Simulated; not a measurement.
**How AgBr (Fm-3m) expands on warming**

How much does AgBr expand with temperature?

Measurements to reproduce:
- volume expansion coefficient 102.3 1e-6/K near room temperature (given in “Descriptors for thermal expansion in solids”, 2017, arXiv:1701.03966)

Program: an electronic-structure code. Level of theory: DFT LDA, scalar-relativistic, plane waves, PAW. Results are calculated unless marked as measured.

The database entry behind the starting cell differs from later determinations by our own check (about 0.6 % short of the room-temperature cell), so it need not match the best structure at ambient conditions.

## Step 1: The structure

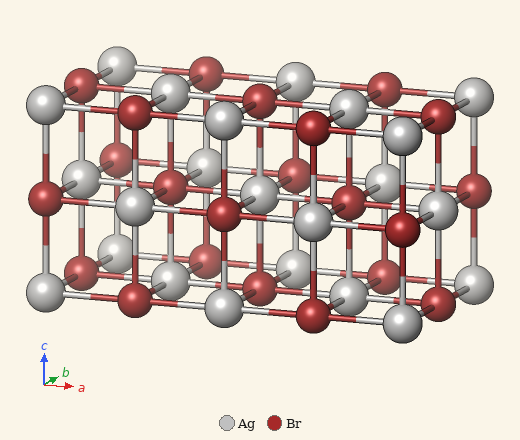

The starting structure, seen slightly off an axis (silver light grey, bromine red). 2×1×1 cells are drawn. This picture shows the conventional cell, with its axes. Some periodic images of atoms are drawn too.

## Step 2: Probe on a coarse mesh

Before spending time, one coarse run tells the gap and the pressure of the starting cell.

File input.yaml:

```yaml
crystal:
  lattice:
    - [0.0, 2.87015, 2.87015]
    - [2.87015, 0.0, 2.87015]
    - [2.87015, 2.87015, 0.0]
  atoms:
    - { symbol: Ag, position: [0.0, 0.0, 0.0] }
    - { symbol: Br, position: [0.5, 0.5, 0.5] }
kpoints:
  mp_grid: { grid: [6, 6, 6] }
hamiltonian:
  xc: lda
scf:
  occupations: { method: gaussian, width: 0.1 }
  lower_state_search: "off"
output:
  forces: true
  stress: true
  eigenvalues: true
```

The run is started by

```bash
$ dft run input.yaml --threads 4 --pin off --max-ram 16384MiB --backend cpu --events-out ev --progress --plain --runs-dir out
```

Numbers of over 12 decimals in the logs are rounded to 6 here.

Log:

```text
Engine: dft, aarch64-unknown-linux-gnu
Pseudopotentials: kind: paw
Pseudopotential: Ag, paw, valence charge 19, recommended cutoff 420 eV (normal), Ag.paw
Pseudopotential: Br, paw, valence charge 7, recommended cutoff 420 eV (normal), Br.paw
Functional definition: SPW92
  exchange = slater_x
  correlation = pw_c
Crystal: 2 atoms, lattice volume = 47.287 Å³
Basis set: ecut = 420 eV, 941 PW (Γ)
Bands: 17, of which v1, the nominal top of the filled ones, is band 13 counted from 1 (12 counted from 0)
Symmetry: 48 space group operations
Space group: Fm-3m (ITA 225), of the structure as read, at distance tolerance 3.6e-5 Å
k-points: 16 of 216
Non-local potential: Ag, projectors of the file, l = 0: 3, l = 1: 2, l = 2: 2, l = 3: 1
Non-local potential: Br, projectors of the file, l = 0: 2, l = 1: 2, l = 2: 2
PAW form: soft (Blöchl's): semilocal exchange-correlation on the pseudo side does not see the compensation charge
PAW frozen core: Ag, regenerated for the run's functional, and the local potential with it (the file was generated under x = pbe(κ = 0.804, μ = 0.219515), c = pbe(β = 0.066725))
PAW frozen core: Br, regenerated for the run's functional, and the local potential with it (the file was generated under x = pbe(κ = 0.804, μ = 0.219515), c = pbe(β = 0.066725))
PAW one-centre angular grid: Ag, 590 points (default); XC on 64 Gauss nodes
PAW one-centre angular grid: Br, 110 points (default); XC on 64 Gauss nodes
Initial density: superposition of atomic densities (neutral atoms: chi_scale 0, normalization atom), corrected by the library's trained network
Initial wavefunctions: pseudopotential atomic-orbital guess
Functional: x = slater, c = lda
SCF iter   1: F=—  HF=-10152.424437 eV  |F-HF|=—  |Δ(HF+E_count)|=         —  Δρ=9.30e-3  dr2=3.38e-2  ethr=1.77e-3  ⟨swp⟩=5.7  Hψ=1270  notcnv=0
preconditioner: auto → none  [insulator: Δε(μ)=0.277 eV  Ē_g=10.376 eV  σ=0.100 eV  W_gap=0.92  n_scr=14 (ndim 8)  ℏωp=22.9 eV  f_vac=0.022  D(μ)=0.04/eV (n_scr^D=0)  ε∞_Penn≈5.9]
SCF iter   2: F=—  HF=-10152.417893 eV  |F-HF|=—  |Δ(HF+E_count)|=   6.54e-3  Δρ=4.55e-3  dr2=6.64e-3  ethr=1.30e-4  ⟨swp⟩=2.8  Hψ=613  notcnv=0
SCF iter   3: F=—  HF=-10152.415963 eV  |F-HF|=—  |Δ(HF+E_count)|=   1.93e-3  Δρ=1.83e-3  dr2=7.05e-4  ethr=2.55e-5  ⟨swp⟩=2.5  Hψ=447  notcnv=0
SCF iter   4: F=—  HF=-10152.415806 eV  |F-HF|=—  |Δ(HF+E_count)|=   1.57e-4  Δρ=4.73e-4  dr2=6.26e-5  ethr=2.71e-6  ⟨swp⟩=2.1  Hψ=418  notcnv=0
SCF iter   5: F=—  HF=-10152.415773 eV  |F-HF|=—  |Δ(HF+E_count)|=   3.30e-5  Δρ=3.53e-5  dr2=2.78e-7  ethr=2.41e-7  ⟨swp⟩=1.3  Hψ=286  notcnv=0
SCF iter   6: F=-10152.415773 eV  HF=-10152.415773 eV  |F-HF|=2.14e-9  |Δ(HF+E_count)|=   1.71e-8  Δρ=5.10e-6  dr2=5.58e-9  ethr=3.85e-10  ⟨swp⟩=6.9  Hψ=1382  notcnv=0
SCF 1 converged in 6 iterations: F = -10152.415773 eV  dr2 = 5.58e-9
  greatest PAW one-centre occupation: 1.002 electrons in one spin orbital (limit 2), on the Ag atom at site 0 (counted from 0), in its partial waves of l = 0
SCF converged after 6 iterations
Free energy (F): -10152.415773 eV
Harris-Foulkes:  -10152.415773 eV  (|F-HF|=2.14e-9)
Internal energy: -10152.415731 eV  (E = F + TS)
E sigma→0 (E₀):  -10152.415752 eV
Entropy (-TS):   -0.000042 eV (-0.021 meV/atom)
Fermi energy:    8.093545 eV
--- Per-component energies (eV) ---
  E_band       = -370.455108
  E_kinetic    = 661.238079
  E_local      = -3329.593442  (includes V_loc(G=0)·N_el)
  E_nonlocal   = 161.741897
  E_hartree    = 1451.482122
  E_xc         = -442.545476
  E_vxc        = -336.474502  (∫ρ·V_xc dr)
  E_paw        = -5934.351979  (= ΣΔE_a)
  E_vpaw       = -430.336013  (= ΣTr[D̂ρ^β])
  E_aug_tail   = 0.000264  (compensation charges beyond the density's cutoff)
  E_ewald      = -2721.318514
  E_core_change = 0.931319  (= ΣΔE_core)
  E_smearing   = -0.000042  (= −TS)
  E_closure    = 0.000000  (closes the sum)
  Σ components = -10152.415773   (vs F -10152.415773, Δ=0.00e0)
--- Forces (eV/Å), atoms counted from 1 ---
  atom   1  Ag    -0.00000000     0.00000000     0.00000000
  atom   2  Br     0.00000000    -0.00000000     0.00000000
  max |Σ_I F_I| component: 7.89e-31 eV/Å
--- Stress (GPa, compression-positive) ---
       -4.191672      -0.000000       0.000000
        0.000000      -4.191672       0.000000
        0.000000      -0.000000      -4.191672
  P = ⅓ Tr σ = -4.1917 GPa (-41.917 kbar)
--- Band table (eV; the first three rows and the last of 16) ---
  k-point 0: bands = [... 9 lower, 5.0255, 5.9479, 5.9479, 5.9479, 8.2563, 17.7307, 17.7307, 17.7307]
  k-point 1: bands = [... 9 lower, 5.1012, 5.4945, 6.6403, 6.6403, 9.6261, 15.7601, 16.8759, 16.8759]
  k-point 2: bands = [... 9 lower, 5.2590, 5.5836, 7.5030, 7.5030, 11.1455, 14.3303, 15.1686, 15.1686]
  k-point 15: bands = [... 9 lower, 5.4491, 5.4624, 5.5326, 6.1851, 10.6864, 14.9986, 15.8650, 15.9595]
```

Elapsed: 0.35 s, on 4 threads of Arm Neoverse V2, shared host; peak memory 0.28 GiB.

The column dr2 measures how far the density is from self-consistency, as an energy; F and HF (Harris–Foulkes) agree once it is small.

This step gave:

```
pressure          : -4.192 GPa
volume per atom   : 23.64 Å³/atom
gap on the k-mesh : 0.3761 eV
```

The start is under -4.2 GPa at this level and looks like an insulator or semiconductor on this mesh.

## Step 3: Finding the static equilibrium

The vibrations must be taken about the equilibrium of this functional, not about the starting cell, so the structure is relaxed.

input.yaml, the sections that differ from step 2:

```yaml
kpoints:
  mp_grid: { grid: [10, 10, 10] }
scf:
  occupations: { method: gaussian, width: 0.02 }
  lower_state_search: "off"
relax:
  adjacent_minimum: "off"
  f_tol: 0.005
  max_steps: 80
  cell: { stress_tol: 0.05 }
# crystal, hamiltonian, output: as in step 2
```

Log:

```text
[...]
Crystal: 2 atoms, lattice volume = 47.287 Å³
Basis set: ecut = 420 eV, 941 PW (Γ)
Bands: 17, of which v1, the nominal top of the filled ones, is band 13 counted from 1 (12 counted from 0)
Symmetry: 48 space group operations
[...]
k-points: 47 of 1000
[...]
SCF iter   1: F=—  HF=-10152.426348 eV  |F-HF|=—  |Δ(HF+E_count)|=         —  Δρ=9.33e-3  dr2=3.40e-2  ethr=1.77e-3  ⟨swp⟩=5.1  Hψ=3951  notcnv=0
[...]
SCF iter   6: F=-10152.417604 eV  HF=-10152.417604 eV  |F-HF|=2.74e-9  |Δ(HF+E_count)|=   2.88e-8  Δρ=5.37e-6  dr2=6.53e-9  ethr=3.85e-10  ⟨swp⟩=6.4  Hψ=3910  notcnv=0
SCF 1 converged in 6 iterations: F = -10152.417604 eV  dr2 = 6.53e-9
[...]
relax step   1: F+E_penalty+E_count = -10152.41760351 eV  Δ(F+E_penalty+E_count) = +0.000e0 eV  max|allowed force component| = 3.392e-29 eV/Å  Δτ_max = 0.0000 Å  P = -4.216 GPa  Ω = 47.287 Å³  (6 SCF iters, dr2 threshold 1.00e-7 eV, accepted)
Crystal: 2 atoms, lattice volume = 42.188 Å³
Basis set: ecut = 420 eV, 869 PW (Γ)
[...]
iter 1 solved again at ethr=4.37e-6 eV; its pass at ethr=3.10e-3 eV (dr2=1.14e-3 eV) is discarded
[...]
SCF iter   5: F=-10152.464044 eV  HF=-10152.464044 eV  |F-HF|=2.02e-8  |Δ(HF+E_count)|=   5.63e-7  Δρ=1.85e-5  dr2=5.81e-8  ethr=7.69e-10  ⟨swp⟩=4.6  Hψ=3997  notcnv=0
SCF 2 converged in 5 iterations: F = -10152.464044 eV  dr2 = 5.81e-8
relax step   2: F+E_penalty+E_count = -10152.46404369 eV  Δ(F+E_penalty+E_count) = -4.644e-2 eV  max|allowed force component| = 4.372e-30 eV/Å  Δτ_max = 0.0000 Å  P = +2.140 GPa  Ω = 42.188 Å³  energy of the carried Pulay correction = +9.561e-4 eV  (5 SCF iters, dr2 threshold 2.00e-7 eV, accepted)
Crystal: 2 atoms, lattice volume = 43.777 Å³
[...]
SCF iter   4: F=-10152.472056 eV  HF=-10152.472056 eV  |F-HF|=1.72e-8  |Δ(HF+E_count)|=   2.84e-6  Δρ=1.54e-5  dr2=3.88e-8  ethr=7.69e-10  ⟨swp⟩=5.1  Hψ=4405  notcnv=0
SCF 3 converged in 4 iterations: F = -10152.472056 eV  dr2 = 3.88e-8
relax step   3: F+E_penalty+E_count = -10152.47205602 eV  Δ(F+E_penalty+E_count) = -8.012e-3 eV  max|allowed force component| = 2.071e-30 eV/Å  Δτ_max = 0.0000 Å  P = -0.366 GPa  Ω = 43.777 Å³  energy of the carried Pulay correction = +6.466e-4 eV  (4 SCF iters, dr2 threshold 2.00e-7 eV, accepted)
[...]
relax step   4: F+E_penalty+E_count = -10152.47239494 eV  Δ(F+E_penalty+E_count) = -3.389e-4 eV  max|allowed force component| = 2.301e-30 eV/Å  Δτ_max = 0.0000 Å  P = -0.025 GPa  Ω = 43.538 Å³  energy of the carried Pulay correction = +6.926e-4 eV  (3 SCF iters, dr2 threshold 2.00e-7 eV, accepted)
[...]
SCF iter   6: F=-10152.471622 eV  HF=-10152.471622 eV  |F-HF|=0.00e0  |Δ(HF+E_count)|=  1.82e-11  Δρ=6.44e-8  dr2=5.53e-13  ethr=1.00e-12  ⟨swp⟩=6.0  Hψ=3629  notcnv=0
SCF 5 converged in 6 iterations: F = -10152.471622 eV  dr2 = 5.53e-13
relax step   5: F+E_penalty+E_count = -10152.47162163 eV  Δ(F+E_penalty+E_count) = +7.733e-4 eV  max|allowed force component| = 1.611e-30 eV/Å  Δτ_max = 0.0000 Å  P = -0.019 GPa  Ω = 43.538 Å³  stress off target by 1.92e-2 GPa  SCF on the basis re-selected at this cell (its energy is not comparable with the rows above)  (6 SCF iters)
basis re-selected at this cell: Δ(F+E_penalty+E_count) = +7.733e-4 eV, ΔP = +0.005 GPa vs the last step (what re-selecting the basis moved, of the pressure what is left beyond the Pulay correction that the steps carried, after the strain that the cell walked since its last selection, with what the two solves' SCF thresholds leave and, on support functions, any second-order correction that the steps lacked; it is no measure of the basis error at this ecutwfc). The dense FFT grid was sized anew with the basis: this SCF ran on 27×27×27 points, the steps before it on 30×30×30, so part of this shift can come from that change (see relax.cell in the input reference). [rest of the remark cut]
SCF converged after 6 iterations
Free energy (F): -10152.471622 eV
[...]
Internal energy: -10152.471622 eV  (E = F + TS)
E sigma→0 (E₀):  -10152.471622 eV
Fermi energy:    9.531379 eV
[...]
--- Stress (GPa, compression-positive) ---
       -0.019203       0.000000       0.000000
        0.000000      -0.019203       0.000000
        0.000000      -0.000000      -0.019203
  P = ⅓ Tr σ = -0.0192 GPa (-0.192 kbar)
--- Band table (eV; the first three rows and the last of 47) ---
  k-point 0: bands = [... 9 lower, 6.0941, 7.0974, 7.0974, 7.0974, 9.7215, 19.1786, 19.1786, 19.1786]
  k-point 1: bands = [... 9 lower, 6.1270, 6.7655, 7.4745, 7.4745, 10.3870, 18.0438, 18.9735, 18.9735]
  k-point 2: bands = [... 9 lower, 6.2203, 6.6346, 8.1142, 8.1142, 11.5668, 16.7723, 17.9724, 17.9724]
  k-point 46: bands = [... 9 lower, 6.6456, 6.6474, 6.7071, 7.4434, 12.6594, 16.5401, 16.7968, 17.2711]
--- Relaxed structure (4 steps of the walk, 4 accepted, 1 SCFs on fresh bases) ---
  F+E_penalty+E_count = -10152.47162163 eV   max|allowed force component| = 1.611e-30 eV/Å   (the final SCF, on the basis selected at the relaxed cell)
  cell:  # Å, volume = 43.5375 Å³
    - [0, 2.792187, 2.792187]
    - [2.792187, 0, 2.792187]
    - [2.792187, 2.792187, 0]
  atoms:
    - { symbol: Ag, position: [0, 0, 0] }
    - { symbol: Br, position: [0.5, 0.5, 0.5] }
```

Wall time 2.8 s (4 threads); peak memory 0.34 GiB.

Relaxation path:

```csv
step,energy less that of the first step (eV),largest force component (eV/Å),pressure (GPa),volume (Å³)
1,0.0000,0.0000,-4.22,47.29
2,-0.0464,0.0000,2.14,42.19
3,-0.0545,0.0000,-0.37,43.78
4,-0.0548,0.0000,-0.02,43.54
5*,-0.0540,0.0000,-0.02,43.54
```

Relaxation steps marked * repeat the geometry before them on a plane-wave basis chosen anew for their cell, so energy and pressure can jump there.

Forces are held to the 48 operations that the run works with; a distortion that breaks them can't arise in this run.

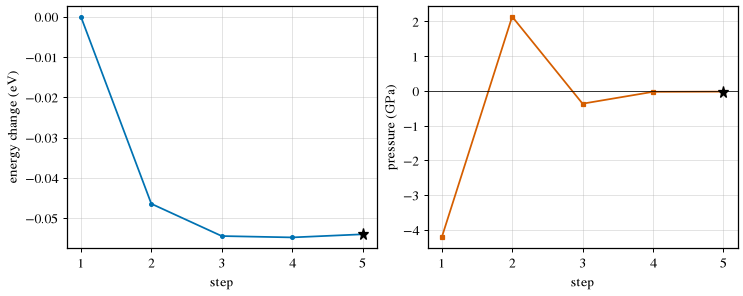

Energy and pressure along the relaxation. Stars mark steps on a basis chosen anew.

```csv
"conventional cell, symmetrised",before,after,change
a (Å),5.740,5.584,-2.7 %
b (Å),5.740,5.584,-2.7 %
c (Å),5.740,5.584,-2.7 %
volume (Å³/atom),23.64,21.77,-7.9 %
```

Final coordinates:

```xyz
2
Lattice="0.0000 2.7922 2.7922 2.7922 0.0000 2.7922 2.7922 2.7922 0.0000" Properties=species:S:1:pos:R:3 pbc="T T T"
Ag    0.0000    0.0000    0.0000
Br    2.7922    2.7922    2.7922
```

Numbers from this step:

```yaml
pressure: -0.01920 GPa
gap_on_the_k_mesh: 0.3823 eV
volume_per_atom: 21.77 Å³/atom
```

The relaxation ends with a pressure of -0.02 GPa.

## Step 4: Relaxing to small residual forces and stress

The relaxation is repeated with tighter thresholds on force and stress, since phonons are sensitive to what is left; a change of mesh or smearing in the input moves the cell too.

File input.yaml:

```yaml
crystal:
  lattice:
    - [0.0, 2.7921872216, 2.7921872216]
    - [2.7921872216, 0.0, 2.7921872216]
    - [2.7921872216, 2.7921872216, 0.0]
  atoms:
    - { symbol: Ag, position: [0.0, 0.0, 0.0] }
    - { symbol: Br, position: [0.5, 0.5, 0.5] }
kpoints:
  mp_grid: { grid: [12, 12, 12] }
hamiltonian:
  xc: lda
scf:
  occupations: { method: fixed }
  lower_state_search: "off"
output:
  forces: true
  stress: true
  eigenvalues: true
relax:
  adjacent_minimum: "off"
  f_tol: 0.001
  max_steps: 60
  cell: { stress_tol: 0.01 }
```

Log:

```text
[...]
Crystal: 2 atoms, lattice volume = 43.538 Å³
Basis set: ecut = 420 eV, 869 PW (Γ)
Bands: 17, of which v1, the nominal top of the filled ones, is band 13 counted from 1 (12 counted from 0)
Symmetry: 48 space group operations
[...]
k-points: 72 of 1728
[...]
k-point 71: bands = [... 9 lower, 6.6525, 6.7053, 6.7053, 7.4822, 13.0767, 16.2903, 16.8691, 16.8691]
--- Relaxed structure (3 steps of the walk, 3 accepted, 1 SCFs on fresh bases) ---
[...]
cell:  # Å, volume = 43.5238 Å³
    - [0, 2.791893, 2.791893]
    - [2.791893, 0, 2.791893]
    - [2.791893, 2.791893, 0]
  atoms:
    - { symbol: Ag, position: [0, 0, 0] }
    - { symbol: Br, position: [0.5, 0.5, 0.5] }
[key lines of the parts left out:]
SCF converged after 5 iterations
Free energy (F): -10152.471649 eV
Fermi energy:    9.344935 eV
P = ⅓ Tr σ = 0.0002 GPa (0.002 kbar)
```

Run time: 2.7 s. Hardware: 4 threads; peak memory 0.35 GiB; 9.7 s of CPU time.

Little changed from the start: no atom moved by 0.005 Å and no cell edge by 0.1 %.

This step gave:

| Property | Result |
| --- | --- |
| pressure | 1.73e-4 GPa |
| gap on the k-mesh | 0.3824 eV |
| volume per atom | 21.76 Å³/atom |

The residual pressure is 1.7e-4 GPa, small enough for phonons.

## Step 5: A new level, relaxed again

The functional, the potentials or the cutoff change, so the crystal is relaxed again at the new setting.

input.yaml, the sections that differ from step 4:

```yaml
crystal:
  lattice:
    - [0.0, 2.7918932075, 2.7918932075]
    - [2.7918932075, 0.0, 2.7918932075]
    - [2.7918932075, 2.7918932075, 0.0]
  atoms:
    - { symbol: Ag, position: [0.0, 0.0, 0.0] }
    - { symbol: Br, position: [0.5, 0.5, 0.5] }
basis:
  ecutwfc: 550.0
# kpoints, hamiltonian, scf, output, relax: as in step 4
```

Log:

```text
[...]
Crystal: 2 atoms, lattice volume = 43.524 Å³
Basis set: ecut = 550 eV, 1243 PW (Γ)
Bands: 17, of which v1, the nominal top of the filled ones, is band 13 counted from 1 (12 counted from 0)
Symmetry: 48 space group operations
[...]
k-points: 72 of 1728
[...]
k-point 71: bands = [... 9 lower, 6.6517, 6.7046, 6.7046, 7.4816, 13.0765, 16.2900, 16.8688, 16.8688]
--- Relaxed structure (1 steps of the walk, 1 accepted, 1 SCFs on fresh bases) ---
[...]
cell:  # Å, volume = 43.5238 Å³
    - [0.0, 2.7918932075, 2.7918932075]
    - [2.7918932075, 0.0, 2.7918932075]
    - [2.7918932075, 2.7918932075, 0.0]
  atoms:
    - { symbol: Ag, position: [0.0, 0.0, 0.0] }
    - { symbol: Br, position: [0.500000, 0.500000, 0.500000] }
[key lines of the parts left out:]
SCF converged after 5 iterations
Free energy (F): -10152.474125 eV
Fermi energy:    9.344271 eV
P = ⅓ Tr σ = 0.0014 GPa (0.014 kbar)
```

Run time: 2.1 s. Hardware: 4 threads; peak memory 0.39 GiB; 7.4 s of CPU time.

Little changed from the start: no atom moved by 0.005 Å and no cell edge by 0.1 %.

This step gave:

| Property | Result |
| --- | --- |
| pressure | 0.001399 GPa |
| gap on the k-mesh | 0.3829 eV |

The residual pressure is 0.0014 GPa, small enough for phonons.

[end of part 1 of 3]

[Logs are printed without paths, hosts, clocks, repeated set-up lines and the standing remarks that a program may print on its own settings, such as how far it seeks lower states.]

[Hosts, paths, dates, database ids (printed as entryN), source tags and the programs' standing remarks are cut or masked in the printed files.]

[A step with changed settings may run another functional than the one named; its input shows which.]
